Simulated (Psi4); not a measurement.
**IBr (iodine monobromide), step by step**

Wanted: a structure relaxation (B3LYP/def2-SVP), then the harmonic vibrations of IBr (iodine monobromide). 

Program for the calculation: Psi4 1.11.

**Measured values to compare with.**

NIST CCCBDB quotes, for the gas: dipole moment 0.74 D.

The results are compared with them further down.

## Step 1: The structure to begin with

The species is IBr (2 atoms), meant as a singlet with charge 0. As SMILES, `BrI`. Geometry: relaxed at GFN2-xTB. The run starts from this shape.

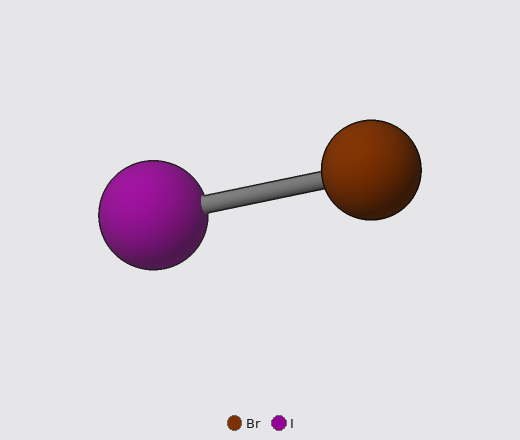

Viewed from a chosen angle; bromine brown, iodine purple.

## Step 2: A geometry optimisation at B3LYP/def2-SVP (density fitting, core potential) (run 1)

File bri.in:

```
memory 1.6 GB

molecule system {
  0 1
  Br     0.000000     0.000000     0.000000
  I      0.000000     0.000000     2.457970
}

set {
  geom_maxiter 60
}

result, w = optimize("b3lyp/def2-SVP", return_wfn=True)
print_variables()
```

Run with:

```console
psi4 bri.in bri.out -n 1
```

bri.out:

```text
[...]
    !!!  WARNING: ECP capability is in beta. Please check occupations closely.  !!!
[...]
  Running in c2v symmetry.
[...]
  Nuclear repulsion =  188.379052362823785
[...]
  Multiplicity = 1
[...]
  Nalpha       = 30
  Nbeta        = 30
[...]
    Number of basis functions: 58
[...]
   @DF-RKS iter   1: -2871.32323573262647   -3.90350e+00   4.08901e-02 ADIIS/DIIS
[...]
    !!!  WARNING: ECP capability is in beta. Please check occupations closely.  !!!
[...]
   @DF-RKS iter   7: -2871.66647738868505    2.27374e-12   2.00551e-09 DIIS
[...]
    Orbital Energies [Eh]
    ---------------------
    Doubly Occupied:
       1A1  -482.818339     2A1   -62.499823     3A1   -56.333057
       1B1   -56.328110     1B2   -56.328110     4A1    -8.717452
       5A1    -6.882179     6A1    -6.553613     2B2    -6.536413
       2B1    -6.536413     7A1    -4.914013     3B2    -4.891711
       3B1    -4.891711     8A1    -2.667046     4B2    -2.662400
       4B1    -2.662400     1A2    -2.648895     9A1    -2.648864
      10A1    -1.960630     5B1    -1.953924     5B2    -1.953924
       2A2    -1.935244    11A1    -1.935237    12A1    -0.806875
      13A1    -0.694014    14A1    -0.400249     6B1    -0.337672
       6B2    -0.337672     7B1    -0.269965     7B2    -0.269965
[...]
  @DF-RKS Final Energy: -2871.66647738868505
   => Energetics <=
    Nuclear Repulsion Energy =            183.2722640932109357
    One-Electron Energy =               -4464.8939750067911518
    Two-Electron Energy =                1501.4828096503720190
    DFT Exchange-Correlation Energy =     -91.5275761254767275
    Empirical Dispersion Energy =           0.0000000000000000
    VV10 Nonlocal Energy =                  0.0000000000000000
    Total Energy =                      -2871.6664773886850526
[...]
 Multipole Moments:
 ------------------------------------------------------------------------------------
     Multipole            Electronic (a.u.)      Nuclear  (a.u.)        Total (a.u.)
 ------------------------------------------------------------------------------------
 L = 1.  Multiply by 2.5417464519 to convert [e a0] to [Debye]
 Dipole X            :          0.0000000            0.0000000            0.0000000
 Dipole Y            :          0.0000000            0.0000000            0.0000000
 Dipole Z            :         57.6005160          -57.2645411            0.3359749
 Magnitude           :                                                    0.3359749
[...]
  -Total Gradient:
     Atom            X                  Y                   Z
    ------   -----------------  -----------------  -----------------
       1        0.000000000000    -0.000000000000    -0.000063736127
       2        0.000000000000    -0.000000000000     0.000136397028
[...]
    Final optimized geometry and variables:
    Molecular point group: c2v
    Full point group: C_inf_v
    Geometry (in Angstrom), charge = 0, multiplicity = 1:
    BR           0.000000000000     0.000000000000    -1.557743202703
    I            0.000000000000     0.000000000000     0.968716879117
  Variable Map:
  ----------------------------------------------------------------------------
  "CURRENT ENERGY"              =>   -2871.666477388685
  "CURRENT REFERENCE ENERGY"    =>   -2871.666477388685
  "DD SOLVATION ENERGY"         =>       0.000000000000
  "DFT FUNCTIONAL TOTAL ENERGY" =>   -2871.666477388685
  "DFT TOTAL ENERGY"            =>   -2871.666477388685
  "DFT VV10 ENERGY"             =>       0.000000000000
[...]
```

On the terminal:

```text
Optimizer: Optimization complete!
```

Wall time 11 s (1 thread of Intel Xeon at 2.80GHz (Skylake/Cascade Lake), shared host); peak memory 0.31 GiB.

Step by step:

```tsv
step	energy from the first frame kept (eV)	largest force (eV/Å)
0	0.0000	0.9316
1	-0.0272	0.2664
2	-0.0303	0.0400
3	-0.0303	0.0070
```

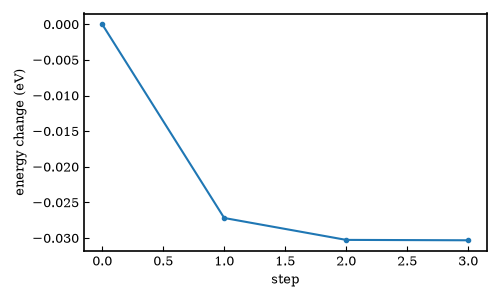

Energy along the run.

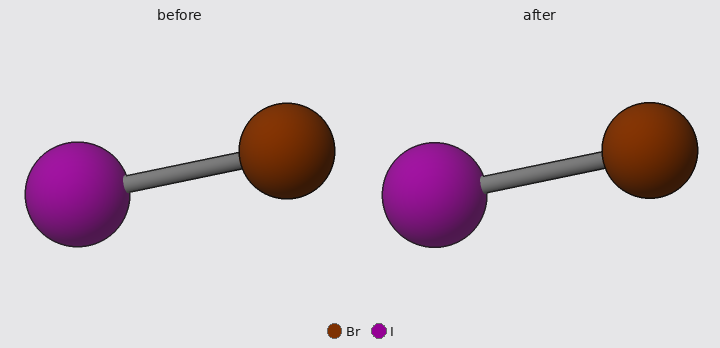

Before and after, at one scale.

After the run. Bond lengths: Br1–I2 2.526 Å.

## Step 3: Vibrational wavenumbers at B3LYP/def2-SVP (density fitting, core potential) (run 2)

File input.dat:

```
memory 1600 MB

molecule {
  Br     0.000000     0.000000    -0.042229
  I      0.000000     0.000000     2.484231
  units angstrom
}

set t 298.15
set rotational_symmetry_number 1

freq('b3lyp/def2-SVP')
print_variables()
```

Run with:

```console
psi4 -n 1 input.dat output.dat
```

output.dat, cut to the lines that bear on the results:

```text
[...]
    !!!  WARNING: ECP capability is in beta. Please check occupations closely.  !!!
[...]
  Running in c2v symmetry.
[...]
  Nuclear repulsion =  183.272270028518193
[...]
  Multiplicity = 1
[...]
  Nalpha       = 30
  Nbeta        = 30
[...]
    Number of basis functions: 58
[...]
   @DF-RKS iter   1: -2871.33144756510183   -3.96319e+00   4.06472e-02 DIIS/ADIIS
[...]
  Running in cs symmetry.
[...]
   @DF-RKS iter  10: -2871.66647738938946    9.09495e-13   5.89544e-09 DIIS
[...]
  @DF-RKS Final Energy: -2871.66647738938946
   => Energetics <=
    Nuclear Repulsion Energy =            183.2722679630294920
    One-Electron Energy =               -4464.8939892374119154
    Two-Electron Energy =                1501.4828202701764894
    DFT Exchange-Correlation Energy =     -91.5275763851832664
    Empirical Dispersion Energy =           0.0000000000000000
    VV10 Nonlocal Energy =                  0.0000000000000000
    Total Energy =                      -2871.6664773893890015
[...]
 Multipole Moments:
 ------------------------------------------------------------------------------------
     Multipole            Electronic (a.u.)      Nuclear  (a.u.)        Total (a.u.)
 ------------------------------------------------------------------------------------
 L = 1.  Multiply by 2.5417464519 to convert [e a0] to [Debye]
 Dipole X            :          0.0000000            0.0000000            0.0000000
 Dipole Y            :          0.0086478           -0.0085973            0.0000505
 Dipole Z            :         57.6005142          -57.2645392            0.3359750
 Magnitude           :                                                    0.3359750
[...]
  -Total Gradient:
     Atom            X                  Y                   Z
    ------   -----------------  -----------------  -----------------
       1        0.000000000000    -0.000000009576    -0.000063710564
       2        0.000000000000     0.000000020483     0.000136371261
[...]
  ==> Harmonic Vibrational Analysis <==
[...]
  Freq [cm^-1]                 257.0392
[...]
  IR activ [km/mol]             0.8188
[...]
  Total E_0, Enthalpy at 0 [K]                                                        -2871.66589181 [Eh]
[...]
  Total H, Enthalpy at  298.15 [K]                                                    -2871.66211050 [Eh]
[...]
  Total G, Gibbs energy at  298.15 [K]                                                -2871.69153452 [Eh]
[...]
```

On the terminal:

```text
Warning: used thermodynamics relations inappropriate for low-frequency modes: ['257.0392']
```

Run time: 15 s. Hardware: 1 thread of Intel Xeon at 2.80GHz (Skylake/Cascade Lake), shared host; peak memory 0.34 GiB.

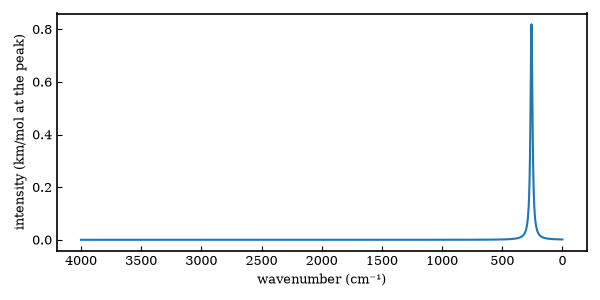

Harmonic infrared spectrum, unscaled, lines broadened by 10 cm⁻¹.

## Step 4: Results

```
                                                                        quantity             value
                                  run 1, B3LYP/def2-SVP: total energy at the end    -2871.66648 Eh
                                            run 1, B3LYP/def2-SVP: dipole moment            0.85 D
                                              run 1, B3LYP/def2-SVP: HOMO energy          -7.35 eV
                                              run 1, B3LYP/def2-SVP: LUMO energy          -4.03 eV
                                            run 1, B3LYP/def2-SVP: HOMO–LUMO gap           3.32 eV
                                              run 1, B3LYP/def2-SVP: bond length           2.526 Å
                                      run 2, B3LYP/def2-SVP: harmonic wavenumber          257 cm⁻¹
                                        run 2, B3LYP/def2-SVP: zero-point energy        1.5 kJ/mol
run 2, B3LYP/def2-SVP: ideal-gas entropy at 298.15 K (symmetry number 1 as used)  61.9 cal/(mol K)
```

What this shows: The optimisation (run 1, B3LYP/def2-SVP) took 4 steps and changed the energy by -0.030 eV. The one mode (run 2, B3LYP/def2-SVP) is real, so the shape is a minimum at this level. The measured dipole moment is 0.74 D (NIST CCCBDB); the computed value is 0.11 D (15 %) too high.
